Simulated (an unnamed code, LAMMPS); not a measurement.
# Settings and their price: Ca2+ triflate in trimethyl phosphate and a fluorinated ether (TTE) and ethyl methyl carbonate at 300 K (133 atoms)

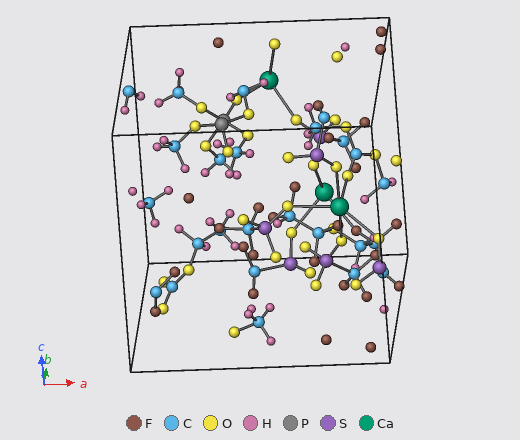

The cell (fluorine brown, carbon blue, oxygen yellow, hydrogen pink, phosphorus grey, sulfur purple, calcium teal). Bonds to atoms that aren't drawn are left out. Some periodic images of atoms are drawn too.

Density of this cell: 1.60 g/cm³. The cell holds 133 atoms: 26 F, 25 C, 33 O, 38 H, 2 P, 6 S and 3 Ca. Its edges and angles: a = 12.161 Å, b = 12.161 Å, c = 12.161 Å, α = 90.0°, β = 90.0°, γ = 90.0°. 2 trimethyl phosphate, 1 a fluorinated ether (TTE), 2 ethyl methyl carbonate, 3 Ca2+, 6 triflate placed at random, at 1.6 g/cm³; overlaps pushed apart, then 10 ps at 550 K with divalent ions of Li, Roberts, Chakravorty and Merz (J. Chem. Theory Comput. 9, 2733 (2013)); MMFF94 bonds, angles, torsions, charges and radii (Halgren, J. Comput. Chem. 17, 490 (1996)) in harmonic and 12-6 forms; charges of ions scaled by 0.8. Snapshot after 30 ps at 300 K and fixed volume.

Geometry: as built.

Reference run: Kohn-Sham DFT, PBE+D3(BJ), PAW (set soft_2), plane waves (unnamed code), cutoff 420 eV, Γ point, fixed occupations.

* r.m.s. force component: 0.9823 eV/Å
* pressure: 0.8306 GPa
* gap (highest filled to lowest empty level): 4.514 eV
* SCF cycles: 11
* time: 56 s on 4 threads of Arm Neoverse V1, shared host

**Question.** The same geometry is run again with each of these changes. How far do the results move, and how long does each run take?
- accuracy high
- charge -1 (smearing 0.025 eV, spin polarised)
- spin polarised
- functional PBEsol+D3(BJ)

Each row is set against the plane-wave reference (Kohn-Sham DFT, PBE+D3(BJ), PAW (set soft_2), plane waves; r.m.s. force component 0.982 eV/Å). Energies are set beside the reference only for runs with its functional, potentials and electron count. Times are for 4 threads of Arm Neoverse V1, shared host. The reference's time includes ELF and grids, which some other runs skip.

| run | Δ force, r.m.s. (meV/Å) | share of r.m.s. force (%) | Δ energy (meV/atom) | Δ pressure (GPa) | Δ gap (eV) | cycles | time | host memory (GiB) |
| --- | --- | --- | --- | --- | --- | --- | --- | --- |
| reference | - | - | - | - | - | 11 | 56 s | 2.6 |
| accuracy high | 0.005 | 5.0e-4 | 0 | 0 | 1.0e-4 | 13 | 55 s | 2.6 |
| charge -1 (smearing 0.025 eV, spin polarised) | 133 | 13.5 | - | - | - | 20 | 2.2 min | 4.2 |
| spin polarised § | 0.015 | 0.0016 | 0 | 0 | 1.0e-4 | 15 | 72 s | 2.9 |
| functional PBEsol+D3(BJ) | 156 | 15.8 | - | -1.42 | -0.0109 | 11 | 47 s | 2.6 |

§ No starting moments were typed, so this run doesn't test for magnetism.

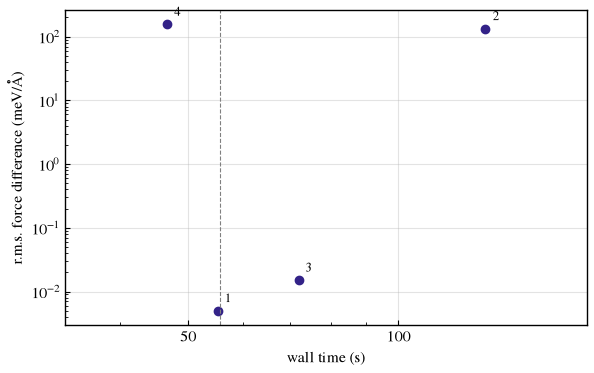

Force difference from the reference against wall time; the dashed line marks the reference's time. Points: 1 accuracy high; 2 charge -1 (smearing 0.025 eV, spin polarised); 3 spin polarised; 4 functional PBEsol+D3(BJ).

The change to functional PBEsol+D3(BJ) moves the forces by 156 meV/Å r.m.s. (16 %). Left aside, for changing more than the model or being in doubt: spin polarised (0.015 meV/Å). The setting accuracy high changes forces by 0.005 meV/Å r.m.s. 

[Hosts, paths, dates, database ids (printed as entryN), source tags and the programs' standing remarks are cut or masked in the printed files.]

[The MMFF94 radii named for the starting cell were scaled by 0.96; in molecules described by MMFF94, hydrogen bound to N, O or S took a small fixed 12-6 site in their place.]
